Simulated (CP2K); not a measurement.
**CBr2F2 (dibromodifluoromethane) at B3LYP/6-31G(d) (spherical functions)**

What is the energy change on altering one bond length of CBr2F2 (dibromodifluoromethane) at B3LYP/6-31G* (spherical functions)? 

Program for the calculation: CP2K 2026.2.

2 further runs of the same task are left out: 1 that didn't finish, 1 set aside as unsound or not needed.

**Experimental background.**

NIST CCCBDB quotes, for the gas: dipole moment 0.66 D.

The results are compared with them further down.

**1. Starting point**

The species is CBr2F2 (5 atoms), meant as a singlet with charge 0. SMILES: `FC(F)(Br)Br`. Geometry: relaxed at PBE0-D4/def2-TZVP.

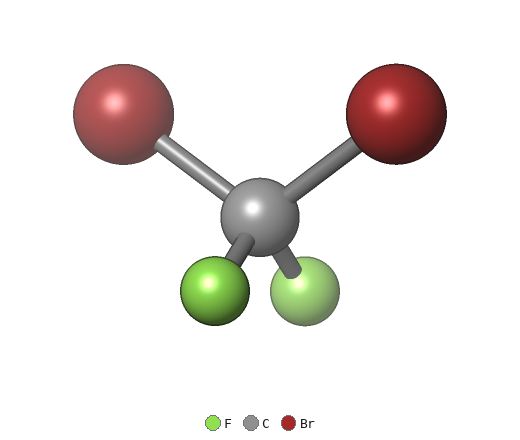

Viewed from a chosen angle; fluorine green, carbon grey, bromine red.

**2. The energy at B3LYP/6-31G(d) (spherical functions)**

File molecule.xyz:

```xyz
5

F     -0.970400    -0.113400     0.986300
C      0.004800    -0.087600     0.090900
F      0.914800    -0.981400     0.446600
Br    -0.709300    -0.561200    -1.642100
Br     0.810000     1.669900     0.077000
```

File mol.inp:

```
&GLOBAL
  PROJECT mol
  RUN_TYPE ENERGY
  PRINT_LEVEL MEDIUM
&END GLOBAL

&FORCE_EVAL
  METHOD QUICKSTEP
  &DFT
    BASIS_SET_FILE_NAME ./6_31gs.basis
    POTENTIAL_FILE_NAME POTENTIAL
    # Quickstep
    &QS
      METHOD GAPW
      EPS_DEFAULT 1.0E-10
    &END QS
    # plane-wave cutoff in Ry
    &MGRID
      CUTOFF 280
      REL_CUTOFF 50
      NGRIDS 4
    &END MGRID
    &POISSON
      PERIODIC NONE
      POISSON_SOLVER MULTIPOLE
    &END POISSON
    &SCF
      SCF_GUESS ATOMIC
      EPS_SCF 1.0E-07
      MAX_SCF 150
      ADDED_MOS 10
      &DIAGONALIZATION
        ALGORITHM STANDARD
      &END DIAGONALIZATION
      &MIXING
        METHOD DIRECT_P_MIXING
        ALPHA 0.4
      &END MIXING
    &END SCF
    &XC
      &XC_FUNCTIONAL
        &HYB_GGA_XC_B3LYP
        &END HYB_GGA_XC_B3LYP
      &END XC_FUNCTIONAL
      # exact exchange
      &HF
        FRACTION 0.2
        &SCREENING
          EPS_SCHWARZ 1.0E-10
        &END SCREENING
        &MEMORY
          MAX_MEMORY 1050
        &END MEMORY
      &END HF
    &END XC
    &PRINT
      &MOMENTS
        PERIODIC F
        REFERENCE COM
        MAX_MOMENT 1
      &END MOMENTS
      &MO ON
        ENERGIES T
        OCCUPATION_NUMBERS T
        NDIGITS 6
        &EACH
          QS_SCF 0
        &END EACH
        ADD_LAST NUMERIC
      &END MO
      &LOWDIN ON
      &END LOWDIN
      &HIRSHFELD OFF
      &END HIRSHFELD
      &MO_MOLDEN ON
        NDIGITS 8
      &END MO_MOLDEN
    &END PRINT
  &END DFT
  # atoms, cell and kinds
  &SUBSYS
    &CELL
      ABC 8.9 9.7 9.6
      PERIODIC NONE
    &END CELL
    &TOPOLOGY
      COORD_FILE_NAME molecule.xyz
      COORD_FILE_FORMAT XYZ
      &CENTER_COORDINATES
      &END CENTER_COORDINATES
    &END TOPOLOGY
    &KIND F
      BASIS_SET 6-31Gs
      POTENTIAL ALL
      LEBEDEV_GRID 194
      RADIAL_GRID 100
    &END KIND
    &KIND C
      BASIS_SET 6-31Gs
      POTENTIAL ALL
      LEBEDEV_GRID 194
      RADIAL_GRID 100
    &END KIND
    &KIND Br
      BASIS_SET 6-31Gs
      POTENTIAL ALL
      LEBEDEV_GRID 194
      RADIAL_GRID 100
    &END KIND
  &END SUBSYS
&END FORCE_EVAL
```

Launch:

```console
$ OMP_NUM_THREADS=1 cp2k.psmp -i mol.inp -o mol.out
```

Log:

```text
CP2K| version string:                                       CP2K version 2026.2
[...]
 GLOBAL| Method name                                                        CP2K
[...]
 GLOBAL| Run type                                                         ENERGY
[...]
 DFT| Spin restricted Kohn-Sham (RKS) calculation                            RKS
 DFT| Multiplicity                                                             1
[...]
 DFT| Charge                                                                   0
[...]
 FUNCTIONAL| HYB_GGA_XC_B3LYP:
[...]
 QS| Method:                                                                GAPW
[...]
 QS| Density cutoff [a.u.]:                                                140.0
[...]
 QS| Relative density cutoff [a.u.]:                                        25.0
[...]
                             - Atoms:                                          5
[...]
                             - Spherical basis functions:                    106
[...]
 Number of electrons:                                                         94
[...]
     1 P_Mix/Diag. 0.40E+00   25.0     0.51962731     -5386.2495085043 -5.39E+03
[...]
    15 DIIS/Diag.  0.16E-06    2.4     0.00000007     -5385.5078577816  0.00E+00
  *** SCF run converged in    15 steps ***
[...]
  Overlap energy of the core charge distribution:               0.00000028987131
  Self energy of the core charge distribution:              -1620.50400568065083
  Core Hamiltonian energy:                                  -4166.22679915232766
  Hartree energy:                                             150.84126848513463
  Exchange-correlation energy:                                -24.22145718094537
  Hartree-Fock Exchange energy:                               -40.88439535474221
[...]
                     Mulliken Population Analysis
 #  Atom  Element  Kind  Atomic population                           Net charge
       1     F        1          9.236100                             -0.236100
       2     C        2          5.484758                              0.515242
       3     F        1          9.236304                             -0.236304
       4     Br       3         35.021770                             -0.021770
       5     Br       3         35.021066                             -0.021066
 # Total charge                             94.000000                 -0.000000
[...]
  Dipole moment [Debye]
    X=  0.8912324E-02 Y=  0.1250893E+00 Z= -0.1574568E+00  Total=      0.2012943
 ENERGY| Total FORCE_EVAL ( QS ) energy [hartree]          -5385.507857781637540
[...]
```

Run time: 70 s. Hardware: 1 thread of Intel Xeon Platinum 8488C (Sapphire Rapids), shared host; peak memory 0.6 GiB.

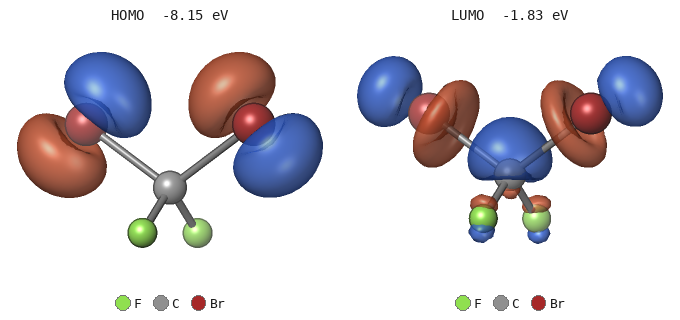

Frontier orbitals of this run, surfaces at ±0.2 Å^-3/2.

**3. The distorted shape at the same level**

File gas.inp:

```
&GLOBAL
    PROJECT_NAME gas
    RUN_TYPE ENERGY
    PRINT_LEVEL MEDIUM
&END GLOBAL

&FORCE_EVAL
    METHOD QUICKSTEP
    &DFT
        BASIS_SET_FILE_NAME ./6_31gs.basis
        POTENTIAL_FILE_NAME POTENTIAL
        &QS
            METHOD GAPW
            EPS_DEFAULT 1.0E-10
        &END QS
        &MGRID
            CUTOFF 280
            REL_CUTOFF 50
            NGRIDS 4
        &END MGRID
        ! no periodic images
        &POISSON
            PERIODIC NONE
            POISSON_SOLVER MULTIPOLE
        &END POISSON
        ! SCF settings
        &SCF
            SCF_GUESS ATOMIC
            EPS_SCF 1.0E-07
            MAX_SCF 80
            ADDED_MOS 5
            &DIAGONALIZATION
                ALGORITHM STANDARD
            &END DIAGONALIZATION
            &MIXING
                METHOD DIRECT_P_MIXING
                ALPHA 0.4
            &END MIXING
        &END SCF
        &XC
            &XC_FUNCTIONAL
                &HYB_GGA_XC_B3LYP
                &END HYB_GGA_XC_B3LYP
            &END XC_FUNCTIONAL
            &HF
                FRACTION 0.2
                &SCREENING
                    EPS_SCHWARZ 1.0E-10
                &END SCREENING
                &MEMORY
                    MAX_MEMORY 1050
                &END MEMORY
            &END HF
        &END XC
        ! extra output
        &PRINT
            &MOMENTS
                PERIODIC F
                REFERENCE COM
                MAX_MOMENT 1
            &END MOMENTS
            &MO ON
                ENERGIES T
                OCCUPATION_NUMBERS T
                NDIGITS 6
                &EACH
                    QS_SCF 0
                &END EACH
                ADD_LAST NUMERIC
            &END MO
            &LOWDIN ON
            &END LOWDIN
            &HIRSHFELD OFF
            &END HIRSHFELD
        &END PRINT
    &END DFT
    ! structure
    &SUBSYS
        &CELL
            ABC 9 10.2 9.6
            PERIODIC NONE
        &END CELL
        &COORD
            UNIT bohr
            F     -2.2902819    -1.2106738     1.8717170
            C     -0.4474210    -1.1619189     0.1796563
            F      1.2722298    -2.8509561     0.8518318
            Br    -1.7968744    -2.0568932    -3.0952391
            Br     1.5306782     3.1556537     0.1455089
        &END COORD
        &TOPOLOGY
            &CENTER_COORDINATES
            &END CENTER_COORDINATES
        &END TOPOLOGY
        &KIND F
            BASIS_SET 6-31Gs
            POTENTIAL ALL
            LEBEDEV_GRID 194
            RADIAL_GRID 100
        &END KIND
        &KIND C
            BASIS_SET 6-31Gs
            POTENTIAL ALL
            LEBEDEV_GRID 194
            RADIAL_GRID 100
        &END KIND
        &KIND Br
            BASIS_SET 6-31Gs
            POTENTIAL ALL
            LEBEDEV_GRID 194
            RADIAL_GRID 100
        &END KIND
    &END SUBSYS
&END FORCE_EVAL
```

Launch:

```console
$ OMP_NUM_THREADS=1 cp2k.psmp gas.inp > gas.out
```

Log:

```text
CP2K| version string:                                       CP2K version 2026.2
[...]
 GLOBAL| Method name                                                        CP2K
[...]
 GLOBAL| Run type                                                         ENERGY
[...]
 DFT| Spin restricted Kohn-Sham (RKS) calculation                            RKS
 DFT| Multiplicity                                                             1
[...]
 DFT| Charge                                                                   0
[...]
 FUNCTIONAL| HYB_GGA_XC_B3LYP:
[...]
 QS| Method:                                                                GAPW
[...]
 QS| Density cutoff [a.u.]:                                                140.0
[...]
 QS| Relative density cutoff [a.u.]:                                        25.0
[...]
                             - Atoms:                                          5
[...]
                             - Spherical basis functions:                    106
[...]
 Number of electrons:                                                         94
[...]
     1 P_Mix/Diag. 0.40E+00   18.2     0.50463475     -5385.9708281849 -5.39E+03
[...]
    19 DIIS/Diag.  0.98E-07    2.7     0.00000005     -5385.4699311689 -8.19E-12
  *** SCF run converged in    19 steps ***
[...]
  Overlap energy of the core charge distribution:               0.00000017095154
  Self energy of the core charge distribution:              -1620.50400568065083
  Core Hamiltonian energy:                                  -4166.55755614984173
  Hartree energy:                                             151.15878434328226
  Exchange-correlation energy:                                -24.12534744109822
  Hartree-Fock Exchange energy:                               -40.84913375508236
[...]
                     Mulliken Population Analysis
 #  Atom  Element  Kind  Atomic population                           Net charge
       1     F        1          9.198999                             -0.198999
       2     C        2          5.472211                              0.527789
       3     F        1          9.199276                             -0.199276
       4     Br       3         34.953188                              0.046812
       5     Br       3         35.176325                             -0.176325
 # Total charge                             94.000000                  0.000000
[...]
  Dipole moment [Debye]
    X= -0.9841205E+00 Y= -0.1801747E+01 Z= -0.5061150E+00  Total=      2.1144589
 ENERGY| Total FORCE_EVAL ( QS ) energy [hartree]          -5385.469931168906442
[...]
```

It took 80 s on 1 thread of Intel Xeon Platinum 8488C (Sapphire Rapids), shared host; peak memory 0.65 GiB.

**4. Summary of results**

At B3LYP/6-31G* (spherical functions):

```
                                                          quantity           value
                                         first shape: total energy  -5385.50786 Eh
                                        first shape: dipole moment          0.20 D
                                          first shape: HOMO energy        -8.15 eV
                                          first shape: LUMO energy        -1.83 eV
                                        first shape: HOMO–LUMO gap         6.32 eV
                                     distorted shape: total energy  -5385.46993 Eh
                                    distorted shape: dipole moment          2.11 D
                                      distorted shape: HOMO energy        -7.88 eV
                                      distorted shape: LUMO energy        -4.31 eV
                                    distorted shape: HOMO–LUMO gap         3.57 eV
energy change with the C2–Br5 bond stretched from 1.933 to 2.513 Å        1.032 eV
```

With the C2–Br5 bond stretched from 1.933 to 2.513 Å the energy rises by 1.03 eV (24 kcal/mol). The first shape isn't relaxed at this level, so the change isn't measured from a minimum. Experiment gives 0.66 D for the dipole moment (NIST CCCBDB), so the computed value is 0.46 D (70 %) too low.
